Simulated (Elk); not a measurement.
# Magnetic state of Mn3ZnN from several starts, part 2 of 2

A self-consistent run ends on one state, which hangs on the start. Several orders of Mn3ZnN are started in Elk and their energies compared.

Elk 11.2.3 (patched build); PBE; all-electron APW+lo, Dirac cores, scalar-relativistic bands.

So far. Step 2 (Run 1 (ferro +++)): After 42 cycles the largest moment stands at 2.37 μB.

## 3. Run 2 (ferri ++-)

An opposed order shows whether the pairs that it reverses prefer unlike signs.

File elk.in:

```
tasks
  0

xctype
  20

rgkmax
  7.0

nempty
  12

swidth
  0.001837

reducebf
  0.5

epsengy
  1e-05

maxscl
  100

lmaxi
  3

spinpol
  .true.

sppath
  './'

avec
  7.37371133829 0.00000000000 0.00000000000
  0.00000000000 7.37371133829 0.00000000000
  0.00000000000 0.00000000000 7.37371133829

atoms
  3
  'Mn.in'
  3
  0.0000000000 0.5000000000 0.5000000000   0.000000 0.000000 -0.175000
  0.5000000000 0.0000000000 0.5000000000   0.000000 0.000000 -0.175000
  0.5000000000 0.5000000000 0.0000000000   0.000000 0.000000 0.175000
  'Zn.in'
  1
  0.0000000000 0.0000000000 0.0000000000   0.000000 0.000000 0.000000
  'N.in'
  1
  0.5000000000 0.5000000000 0.5000000000   0.000000 0.000000 0.000000

ngridk
  8 8 8
```

Command:

```console
$ OMP_NUM_THREADS=4 elk
```

Numbers of over 12 decimals in the logs are rounded to 6 here.

Log:

```text
┌─────────────────────────┐
│ Elk code version 11.2.3 │
└─────────────────────────┘

All units are atomic (Hartree, Bohr, etc.)

┌─────────────────────────────────────────────────┐
│ Ground-state run starting from atomic densities │
└─────────────────────────────────────────────────┘

Lattice vectors :
   7.373711338       0.000000000       0.000000000
   0.000000000       7.373711338       0.000000000
   0.000000000       0.000000000       7.373711338

Species : 1 (Mn)
 parameters loaded from : Mn.in
 name : manganese
 nuclear charge    :   -25.00000000
 electronic charge :    25.00000000
 atomic mass :    100145.9370
 muffin-tin radius :    2.078203240
 number of radial points in muffin-tin :    993
 inner part over the whole radius :   0.9911588207E-02
 number on inner part of muffin-tin    :    697
 approximate nuclear radius :   0.7074591925E-04
 number of mesh points to nuclear radius :    333
 atomic positions (lattice), magnetic fields (Cartesian) :
  1 :   0.00000000  0.50000000  0.50000000    0.00000000  0.00000000 -0.17500000
  2 :   0.50000000  0.00000000  0.50000000    0.00000000  0.00000000 -0.17500000
  3 :   0.50000000  0.50000000  0.00000000    0.00000000  0.00000000  0.17500000

Species : 2 (Zn)
 parameters loaded from : Zn.in
 name : zinc
 nuclear charge    :   -30.00000000
 electronic charge :    30.00000000
 atomic mass :    119233.3130
 muffin-tin radius :    2.400000000
 number of radial points in muffin-tin :    993
 inner part over the whole radius :   0.9843840322E-02
 number on inner part of muffin-tin    :    701
 approximate nuclear radius :   0.7484757725E-04
 number of mesh points to nuclear radius :    337
 atomic positions (lattice), magnetic fields (Cartesian) :
  1 :   0.00000000  0.00000000  0.00000000    0.00000000  0.00000000  0.00000000

Species : 3 (N)
 parameters loaded from : N.in
 name : nitrogen
 nuclear charge    :   -7.000000000
 electronic charge :    7.000000000
 atomic mass :    25532.65216
 muffin-tin radius :    1.558652430
 number of radial points in muffin-tin :    593
 inner part over the whole radius :   0.9880824446E-02
 number on inner part of muffin-tin    :    405
 approximate nuclear radius :   0.4939692610E-04
 number of mesh points to nuclear radius :    171
 atomic positions (lattice), magnetic fields (Cartesian) :
  1 :   0.50000000  0.50000000  0.50000000    0.00000000  0.00000000  0.00000000

Total number of atoms per unit cell :    5
Total muffin-tin volume :    186.5579130
 ratio of muffin-tin to unit cell volume :   0.4653238132

Spin treatment :
 spin-polarised
 global magnetic field (Cartesian) :    0.000000000       0.000000000       0.000000000
 collinear magnetisation in z-direction

Number of Bravais lattice symmetries :   48
Number of crystal symmetries         :   16
Crystal has inversion symmetry
Real symmetric eigensolver will be used

k-point grid :      8     8     8
k-point offset :    0.000000000       0.000000000       0.000000000
k-point set is reduced with full crystal symmetry group
Total number of k-points :       75

Muffin-tin radius times maximum |G+k| :    7.000000000
 using average radius
Maximum |G+k| for APW functions       :    3.433640722
Maximum (1/2)|G+k|²                   :    5.894944303
Maximum |G| for potential and density :    12.00000000
Constant for pseudocharge density :    7
 order of it for each species :   14  14  14
 order of it for pair densities of each species (exact exchange by exxq0 0: 14) :   10  14   4
Radial integration step length :    1

G-vector grid sizes :     30    30    30
Number of G-vectors :    11753

Maximum angular momentum used for
 APW functions            :    8
 outer part of muffin-tin :    6
 inner part of muffin-tin :    3

Number of empty states         :     60
Total number of valence states :    190
Total number of core states    :     44

Third-order local-orbitals added for an l without core states : T
Total number of local-orbitals :     99

Exchange-correlation functional :     20     0     0
 Perdew-Burke-Ernzerhof, Phys. Rev. Lett. 77, 3865 (1996)
 gradient requirement :    1
 generalised gradient approximation (GGA)

Smearing type :    3
 Fermi-Dirac
Smearing width :   0.1837000000E-02
Effective electronic temperature (K) :    580.0787206

Mixing type :    3
 Broyden mixing, J. Phys. A: Math. Gen. 17, L317 (1984)

Kohn-Sham potential initialised from atomic data

┌──────────────────────────────┐
│ Self-consistent loop started │
└──────────────────────────────┘

┌─────────────────┐
│ Loop number : 1 │
└─────────────────┘

Energies :
 Fermi                       :     0.221940
 sum of occupied eigenvalues :     -3079.0078042238
 electron kinetic            :      5395.6842023329
 core electron kinetic       :      4822.2076293564
 Coulomb                     :     -10488.208445976
 Coulomb potential           :     -8172.2965496068
 nuclear-nuclear             :     -898.86030822203
 electron-nuclear            :     -11035.698122113
 Hartree                     :      1446.3499843592
 Madelung                    :     -6402.0601711726
 xc potential                :     -302.03557666218
 xc effective B-field        :    -0.372699
 external B-field            :      0.000000
 exchange                    :     -230.01090445785
 correlation                 :     -5.121803
 electron entropic           :    -0.12930656145384E-02
 total energy                :     -5327.6582444581
 (external B-field energy excluded from total)

Density of states at Fermi energy :    112.9102176
 (states/Hartree/unit cell)

Estimated indirect band gap :   0.4423876598E-03
 from k-point 39 to k-point 14
Estimated direct band gap   :   0.2039579859E-02
 at k-point 14

Charges :
 core                        :    44.00000000
 valence                     :    68.00000000
 interstitial                :    7.599706495
 muffin-tins (core leakage)
  species : 1 (Mn)
   atom 1                    :    23.19823181     ( -0.2162300294E-06)
   atom 2                    :    23.19823181     ( -0.2162300294E-06)
   atom 3                    :    22.92247116     ( -0.2162300294E-06)
  species : 2 (Zn)
   atom 1                    :    28.49344182     (  0.8751319401E-04)
  species : 3 (N)
   atom 1                    :    6.587916898     (  0.2115207576E-05)
 total in muffin-tins        :    104.4002935
 total calculated charge     :    111.9994813
 total charge                :    112.0000000
 error                       :   0.5186967648E-03

Moments :
 interstitial                :   0.1562891979E-01
 muffin-tins
  species : 1 (Mn)
   atom 1                    :    2.395185238
   atom 2                    :    2.395185238
   atom 3                    :   -2.570981090
  species : 2 (Zn)
   atom 1                    :  -0.2112087958E-01
  species : 3 (N)
   atom 1                    :  -0.1700961566E-02
 total in muffin-tins        :    2.196567545
 total moment                :    2.212196465

[... earlier loops left out ...]

┌──────────────────┐
│ Loop number : 72 │
└──────────────────┘

Energies :
 Fermi                       :     0.327347
 sum of occupied eigenvalues :     -3070.1635224907
 electron kinetic            :      5402.8473452255
 core electron kinetic       :      4822.0160556118
 Coulomb                     :     -10494.172303434
 Coulomb potential           :     -8167.2891607965
 nuclear-nuclear             :     -898.86030822203
 electron-nuclear            :     -11052.525637344
 Hartree                     :      1457.2136421326
 Madelung                    :     -6410.5277230356
 xc potential                :     -305.37349550096
 xc effective B-field        :    -0.348211
 external B-field            :      0.000000
 exchange                    :     -230.38308218785
 correlation                 :     -5.136963
 electron entropic           :    -0.18329326977241E-02
 total energy                :     -5326.8468360821
 (external B-field energy excluded from total)

Density of states at Fermi energy :    164.6653992
 (states/Hartree/unit cell)

Estimated indirect band gap :   0.2080065154E-03
 from k-point 73 to k-point 73
Estimated direct band gap   :   0.2080065154E-03
 at k-point 73

Charges :
 core                        :    44.00000000
 valence                     :    68.00000000
 interstitial                :    7.645554979
 muffin-tins (core leakage)
  species : 1 (Mn)
   atom 1                    :    23.15747058     ( -0.2162337864E-06)
   atom 2                    :    23.15747058     ( -0.2162337864E-06)
   atom 3                    :    23.15761850     ( -0.2162341310E-06)
  species : 2 (Zn)
   atom 1                    :    28.99974549     (  0.8073447893E-04)
  species : 3 (N)
   atom 1                    :    5.882139876     (  0.2153283713E-05)
 total in muffin-tins        :    104.3544450
 total calculated charge     :    111.9995091
 total charge                :    112.0000000
 error                       :   0.4909120547E-03

Moments :
 interstitial                :   0.2566298841
 muffin-tins
  species : 1 (Mn)
   atom 1                    :    2.369985560
   atom 2                    :    2.369985560
   atom 3                    :    2.369015439
  species : 2 (Zn)
   atom 1                    :  -0.9990416851E-01
  species : 3 (N)
   atom 1                    :  -0.1073275735
 total in muffin-tins        :    6.901754816
 total moment                :    7.158384700

┌──────────────────────────────┐
│ Self-consistent loop stopped │
└──────────────────────────────┘

Wrote STATE.OUT
```

It took 31 min on 4 threads of Arm Neoverse V1, shared host; peak memory 0.52 GiB.

Spin moment in the muffin-tin sphere by atom:

```csv
atom,spin moment in the muffin-tin sphere (μB)
Mn1,2.37
Mn2,2.37
Mn3,2.37
Zn4,-0.10
N5,-0.11
```

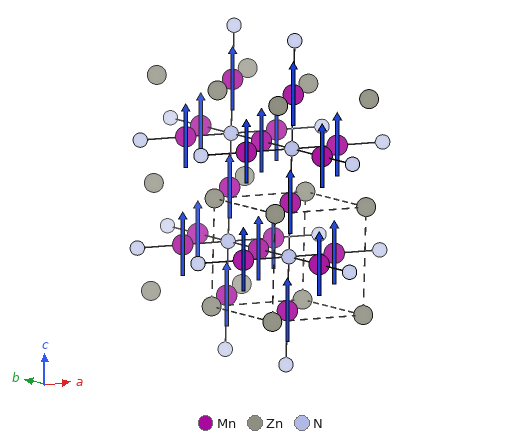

Spin moment in the muffin-tin sphere as arrows, the longest 2.37 μB. Up and down stand for the sign. Arrows give size and sign along the axis of quantisation, drawn up and down the page. 1×2×2 cells are drawn. Some periodic images of atoms are drawn too.

Numbers from this step:

```yaml
density_of_states_at_the_fermi_level: 6.051 states/eV/cell
moment_between_the_spheres: 0.2566 μB
magnetization: 7.158 μB
final_state: ferromagnetic
```

On 1 Mn atom the moment turned against its typed sign.

It lies 0.154 meV a seeded atom under the first start, and its largest moment is 2.37 μB against 2.37 μB.

## 4. Order 3, typed as no spin polarisation

A run without seeds gives the energy of the state without moments.

File elk.in:

```
tasks
  0

xctype
  20

rgkmax
  7.0

nempty
  12

swidth
  0.001837

epsengy
  1e-05

maxscl
  100

lmaxi
  3

sppath
  './'

avec
  7.37371133829 0.00000000000 0.00000000000
  0.00000000000 7.37371133829 0.00000000000
  0.00000000000 0.00000000000 7.37371133829

atoms
  3
  'Mn.in'
  3
  0.0000000000 0.5000000000 0.5000000000   0.000000 0.000000 0.000000
  0.5000000000 0.0000000000 0.5000000000   0.000000 0.000000 0.000000
  0.5000000000 0.5000000000 0.0000000000   0.000000 0.000000 0.000000
  'Zn.in'
  1
  0.0000000000 0.0000000000 0.0000000000   0.000000 0.000000 0.000000
  'N.in'
  1
  0.5000000000 0.5000000000 0.5000000000   0.000000 0.000000 0.000000

ngridk
  8 8 8
```

Command:

```console
$ OMP_NUM_THREADS=4 elk
```

Log:

```text
┌─────────────────────────┐
│ Elk code version 11.2.3 │
└─────────────────────────┘

All units are atomic (Hartree, Bohr, etc.)

┌─────────────────────────────────────────────────┐
│ Ground-state run starting from atomic densities │
└─────────────────────────────────────────────────┘

Lattice vectors :
   7.373711338       0.000000000       0.000000000
   0.000000000       7.373711338       0.000000000
   0.000000000       0.000000000       7.373711338

Species : 1 (Mn)
 muffin-tin radius :    2.078203240
[...]
atom 2                    :    23.14443089     ( -0.2162357529E-06)
   atom 3                    :    23.14443089     ( -0.2162357529E-06)
  species : 2 (Zn)
   atom 1                    :    28.97946082     (  0.8073743460E-04)
  species : 3 (N)
   atom 1                    :    5.863831442     (  0.2145234857E-05)
 total in muffin-tins        :    104.2765849
 total calculated charge     :    111.9996134
 total charge                :    112.0000000
 error                       :   0.3865887220E-03

┌──────────────────────────────┐
│ Self-consistent loop stopped │
└──────────────────────────────┘

Wrote STATE.OUT

[key lines of the parts left out:]
total energy                :     -5326.8214120694
```

Wall time 30 s (4 threads); peak memory 0.17 GiB.

This step gave:

| Item | Value |
| --- | --- |
| density of states at the Fermi level | 11.07 states/eV/cell |
| final state | non-magnetic (no spin polarisation) |

It lies 230 meV a seeded atom over the first start.

## 5. The states side by side

These are free energies at a smearing of 0.05 eV, so its entropy term is in the differences. They are divided by the number of seeded atoms, so that cells of unlike size compare.

Orders:

```csv
start,final state,typed order kept,energy over the lowest (meV a seeded atom),largest sphere moment (μB),net moment (μB a primitive cell),DOS at the Fermi level (states/eV a primitive cell),mesh matched,CPU time (s)
ferro +++,ferromagnetic,yes,0.1538,2.37,7.159,6.051,yes,1997
ferri ++-,ferromagnetic,no,0,2.37,7.158,6.051,yes,7278
no spin polarisation,non-magnetic,-,230.6,0,0,11.07,yes,104.3
```

## 6. Results

| Property | Result |
| --- | --- |
| lowest state found | ferromagnetic (typed ferri ++-) |
| largest site moment | 2.37 μB |
| next state | non-magnetic, 231 meV a seeded atom higher |
| energy gained by spin polarisation | 231 meV a seeded atom |

What this shows: The lowest state found is ferromagnetic, reached from the start ferri ++-, with moments up to 2.37 μB. All starts that keep moments end in one and the same state, so no two orders were compared. 1 start left the typed pattern (a sign turned or a seeded moment died), so such an energy belongs to the state reached, not the one typed. Only 3 starts are shown; other collinear patterns, canted and longer-period orders are not. With a GGA and lmaxo under 10 this build's totals carry angular errors that reach some ten meV an atom in oxides, so smaller differences are in doubt.

[Logs and program files are shortened in this print: banners, set-up blocks, solver, clock and traceback lines can be left out without a mark of their own.]

[Logs are printed without paths, hosts, clocks, repeated set-up lines and the standing remarks that a program may print on its own settings, such as how far it seeks lower states.]

[Hosts, paths, dates, database ids (printed as entryN), source tags and the programs' standing remarks are cut or masked in the printed files.]

[Where a cell is said to come from a database of computed structures, the database is the Materials Project.]
